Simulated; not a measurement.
**The cluster PtO2− (doublet): a spread of methods and bases**

Aim: run the cluster PtO2− (doublet) under a spread of inputs, and see what each costs and gives.

Program: an electronic-structure code, Gaussian basis. Level of theory: the settings change from run to run. These are calculated values, not measurements.

**1. The geometry**

The structure was relaxed beforehand with r2SCAN-D4 in a triple-zeta def2 set. Pt takes a core potential in def2 sets; no spin-orbit term is included.

3 atoms, charge -1, spin multiplicity 2.

Atoms are counted from 1 here; the program's logs count them from 0.

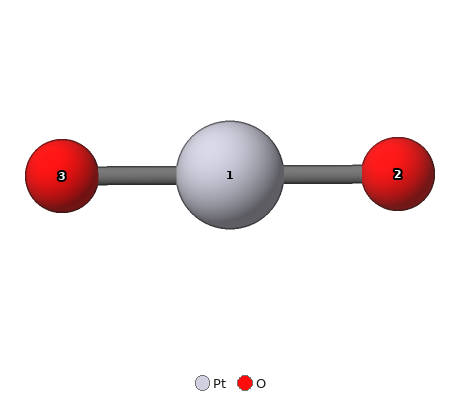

The structure; platinum light grey, oxygen red; atoms are numbered from 1 in the order of the file.

**2. wB97M-V/def2-mTZVP**

The input, in.yaml:

```yaml
crystal:
  periodic: [false, false, false]
  atoms:
    - {symbol: Pt, position_ang: [0.000002, -0.000002, 0.000000]}
    - {symbol: O, position_ang: [-0.108410, -0.314810, 1.736738]}
    - {symbol: O, position_ang: [0.108409, 0.314812, -1.736738]}
basis:
  gaussian: {orbitals: def2-mTZVP}
total_charge: -1
magnetization: {spin_polarized: true, initial_magnetization: 1}
hamiltonian: {xc: {name: wB97M-V}}
scf: {omitted_lower_state_checks: [starts]}
output: {forces: true}
```

Launch:

```sh
$ dft run in.yaml --threads 4 --pin off --events-out ev --progress --plain --max-ram 3916MiB
```

The log of the run (excerpt; [...] marks lines left out):

```text
Functional definition: wB97M-V
  name "wB97M-V"
  cite "Mardirossian & Head-Gordon, J. Chem. Phys. 144, 214110 (2016) doi:10.1063/1.4952647"
  cite "Becke, J. Chem. Phys. 107, 8554 (1997) doi:10.1063/1.475007"
  cite "Vydrov & Van Voorhis, J. Chem. Phys. 133, 244103 (2010) doi:10.1063/1.3521275"
  # Of w^i u^j: cxij and so on, Table III.
[...]
  gx(w, u) = 1 - cx + cx01*u + cx10*w
  gss(w, u) = css00 + css04*u^4 + css10*w + css20*w^2 + css43*w^4*u^3
  gos(w, u) = cos00 + cos10*w + (cos20 + cos21*u)*w^2 + (cos60 + cos61*u)*w^6
[...]
      + integral(e_c_pw_mod_opposite_spin*gos(b97_w_opposite, b97_u_opposite)) + vv10(b, c)
[...]
666 factors; their error is unknown
209 factors; integrals over basis functions are off by at most 1.7e-5 eV
[...]
mean field -7338.56112075 eV, -269.6871469323 hartree, gradient 2.7e-6 eV, S^2 0.798154; 1 other end points of the search recorded, 0 dependent functions left out
[...]
reference -7338.56116272 eV, -269.6871484744 hartree; 18, 17 occupied and 66, 67 virtual orbitals, 666 factors
WARN: the results are in doubt because the forces break the atoms' symmetry
Total energy: -7338.56116272 eV, -269.6871484744 hartree
Atom 0 at     0.000002    -0.000002     0.000000 Å, force     0.000504     0.001519    -0.008291 eV/Å
Atom 1 at    -0.108410    -0.314810     1.736738 Å, force     0.004592     0.013305    -0.073448 eV/Å
Atom 2 at     0.108409     0.314812    -1.736738 Å, force    -0.005095    -0.014825     0.081739 eV/Å
Dipole moment:     0.000611     0.001770    -0.009769 e Å
In doubt: the forces break the atoms' symmetry
Checks for a lower state left out: starts
```

Run time: 46 s. Hardware: 4 threads of Arm Neoverse V1, shared host.

Largest force 0.083 eV/Å, ⟨S²⟩ 0.798. The log holds a warning on this run.

**3. r2SCAN0/def2-TZVPD**

Set apart from the defaults: density fitting with def2-universal-jkfit, D3(BJ) with three-body dispersion.

Edit in.yaml of step 2 so:

```diff
@@ -7,7 +7,6 @@
 basis:
-  gaussian: {orbitals: def2-mTZVP}
+  gaussian: {orbitals: def2-TZVPD, fitting: {mean_field: def2-universal-jkfit}}
 total_charge: -1
 magnetization: {spin_polarized: true, initial_magnetization: 1}
-hamiltonian: {xc: {name: wB97M-V}}
-scf: {omitted_lower_state_checks: [starts]}
+hamiltonian: {xc: {name: r2SCAN0}, dispersion: d3bjatm}
 output: {forces: true}
```

Launched as before.

The log of the run (excerpt; [...] marks lines left out):

```text
Functional definition: r2SCAN0
  name "r2SCAN0"
  cite "Bursch, Neugebauer, Ehlert & Grimme, J. Chem. Phys. 156, 134105 (2022) doi:10.1063/5.0086040"
  cite "Furness, Kaplan, Ning, Perdew & Sun, J. Phys. Chem. Lett. 11, 8208 (2020) doi:10.1021/acs.jpclett.0c02405"
  cite "Furness, Kaplan, Ning, Perdew & Sun, J. Phys. Chem. Lett. 11, 9248 (2020) doi:10.1021/acs.jpclett.0c03077"
  parent r2scan
[...]
381 factors; integrals over basis functions are off by at most 8.8e-1 eV
[...]
mean field -7340.15748597 eV, -269.7458122718 hartree, gradient 1.7e-10 eV, S^2 0.990317; 7 other end points of the search recorded, 0 dependent functions left out
[...]
reference -7340.15750319 eV, -269.7458129047 hartree; 18, 17 occupied and 105, 106 virtual orbitals, 381 factors
WARN: the results are in doubt because the forces break the atoms' symmetry
Total energy: -7340.17012341 eV, -269.7462766893 hartree
Atom 0 at     0.000002    -0.000002     0.000000 Å, force    -0.012938    -0.037509     0.207027 eV/Å
Atom 1 at    -0.108410    -0.314810     1.736738 Å, force     0.029735     0.086316    -0.476234 eV/Å
Atom 2 at     0.108409     0.314812    -1.736738 Å, force    -0.016797    -0.048807     0.269207 eV/Å
Dipole moment:    -0.000542    -0.001577     0.008694 e Å
In doubt: the forces break the atoms' symmetry
```

Run time: 94 s. Hardware: 4 threads of Arm Neoverse V1, shared host.

Largest force 0.485 eV/Å, ⟨S²⟩ 0.990. The spin excess of 0.24 shows a contaminated determinant. The log holds a warning on this run.

**4. wPBEh/def2-mTZVP**

This run has a point charge of 1.00 e beside it.

The input, in.yaml:

```yaml
crystal:
  periodic: [false, false, false]
  atoms:
    - {symbol: Pt, position_ang: [0.000002, -0.000002, 0.000000]}
    - {symbol: O, position_ang: [-0.108410, -0.314810, 1.736738]}
    - {symbol: O, position_ang: [0.108409, 0.314812, -1.736738]}
basis:
  gaussian: {orbitals: def2-mTZVP, point_charges: [{charge: 1.00, position_ang: [4.797, -0.210, -0.497]}]}
total_charge: -1
magnetization: {spin_polarized: true, initial_magnetization: 1}
hamiltonian: {xc: {name: wPBEh}}
scf: {omitted_lower_state_checks: [starts]}
output: {forces: true}
```

Launched as before.

The log of the run (excerpt; [...] marks lines left out):

```text
Functional definition: wPBEh
  name "wPBEh"
  cite "Heyd, Scuseria & Ernzerhof, J. Chem. Phys. 118, 8207 (2003) doi:10.1063/1.1564060"
  cite "Krukau, Vydrov, Izmaylov & Scuseria, J. Chem. Phys. 125, 224106 (2006) doi:10.1063/1.2404663"
  cite "Heyd & Scuseria, J. Chem. Phys. 120, 7274 (2004) doi:10.1063/1.1668634"
  cite "Ernzerhof & Perdew, J. Chem. Phys. 109, 3313 (1998) doi:10.1063/1.476928"
  cite "Perdew, Burke & Ernzerhof, Phys. Rev. Lett. 77, 3865 (1996) doi:10.1103/PhysRevLett.77.3865"
  parent pbe
[...]
713 factors; their error is unknown
66 factors; integrals over basis functions are off by at most 3.5e-6 eV
[...]
mean field -7341.29221486 eV, -269.7875127895 hartree, gradient 7.3e-8 eV, S^2 0.768167; 0 other end points of the search recorded, 0 dependent functions left out
[...]
reference -7341.29225006 eV, -269.7875140831 hartree; 18, 17 occupied and 66, 67 virtual orbitals, 713 factors
Total energy: -7341.29225006 eV, -269.7875140831 hartree
Atom 0 at     0.000002    -0.000002     0.000000 Å, force     0.483010    -0.059437     0.156724 eV/Å
Atom 1 at    -0.108410    -0.314810     1.736738 Å, force     0.028003     0.001497    -0.017607 eV/Å
Atom 2 at     0.108409     0.314812    -1.736738 Å, force     0.110945     0.025819    -0.177133 eV/Å
Dipole moment:    -0.285845     0.008551     0.051006 e Å
Checks for a lower state left out: starts
```

Wall time 4.1 s (4 threads of Arm Neoverse V1, shared host).

Largest force 0.511 eV/Å, ⟨S²⟩ 0.768.

**5. wB97/def2-SVPD**

The input, in.yaml:

```yaml
crystal:
  periodic: [false, false, false]
  atoms:
    - {symbol: Pt, position_ang: [0.000002, -0.000002, 0.000000]}
    - {symbol: O, position_ang: [-0.108410, -0.314810, 1.736738]}
    - {symbol: O, position_ang: [0.108409, 0.314812, -1.736738]}
basis:
  gaussian: {orbitals: def2-SVPD}
total_charge: -1
magnetization: {spin_polarized: true, initial_magnetization: 1}
hamiltonian: {xc: {name: wB97}}
output: {forces: true}
```

Launched as before.

The log of the run (excerpt; [...] marks lines left out):

```text
Functional definition: wB97
  name "wB97"
  cite "Chai & Head-Gordon, J. Chem. Phys. 128, 084106 (2008) doi:10.1063/1.2834918"
  cite "Becke, J. Chem. Phys. 107, 8554 (1997) doi:10.1063/1.475007"
[...]
  # The coefficients of nought are those of the uniform gas.
[...]
      + integral(e_c_pw_opposite_spin*poly(b97_u_opposite, 1, cos1, cos2, cos3, cos4))
708 factors; their error is unknown
248 factors; integrals over basis functions are off by at most 1.0e-4 eV
[...]
mean field -7337.37520197 eV, -269.6435652210 hartree, gradient 1.5e-6 eV, S^2 0.860114; 6 other end points of the search recorded, 0 dependent functions left out
[...]
reference -7337.37519330 eV, -269.6435649022 hartree; 18, 17 occupied and 63, 64 virtual orbitals, 708 factors
WARN: the results are in doubt because the forces break the atoms' symmetry
Total energy: -7337.37519330 eV, -269.6435649022 hartree
Atom 0 at     0.000002    -0.000002     0.000000 Å, force    -0.003266    -0.009425     0.052091 eV/Å
Atom 1 at    -0.108410    -0.314810     1.736738 Å, force     0.011787     0.034198    -0.188710 eV/Å
Atom 2 at     0.108409     0.314812    -1.736738 Å, force    -0.008521    -0.024773     0.136619 eV/Å
Dipole moment:    -0.001012    -0.002943     0.016231 e Å
In doubt: the forces break the atoms' symmetry
```

It took 40 s on 4 threads of Arm Neoverse V1, shared host.

Largest force 0.192 eV/Å, ⟨S²⟩ 0.860. The spin excess of 0.11 shows a contaminated determinant. The log holds a warning on this run.

**6. The runs in one table**

| level | charge | multiplicity | geometry | functions | energy (eV) | time |
| --- | --- | --- | --- | --- | --- | --- |
| wB97M-V/def2-mTZVP | -1 | 2 | relaxed | 84 | -7338.561 | 46 s |
| r2SCAN0/def2-TZVPD | -1 | 2 | relaxed | 123 | -7340.170 | 94 s |
| wPBEh/def2-mTZVP | -1 | 2 | relaxed, point charge | 84 | -7341.292 | 4.1 s |
| wB97/def2-SVPD | -1 | 2 | relaxed | 81 | -7337.375 | 40 s |

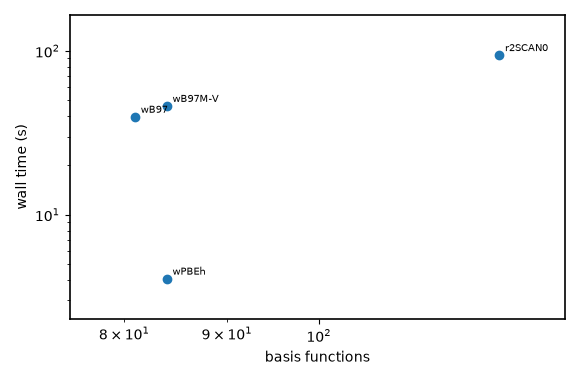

Wall time against the number of basis functions (shared host).

**7. Results**

| quantity | value |
| --- | --- |
| runs | 4 |
| quickest | wPBEh/def2-mTZVP, 4.1 s |
| slowest | r2SCAN0/def2-TZVPD, 94 s |
| spread of total energies, same state and geometry | 2.8 eV |

Run time spans a factor of 23, from wPBEh/def2-mTZVP to r2SCAN0/def2-TZVPD. The jobs differ in tasks and options as well as level. The totals spread over 3 eV; they can't be compared across methods or bases.
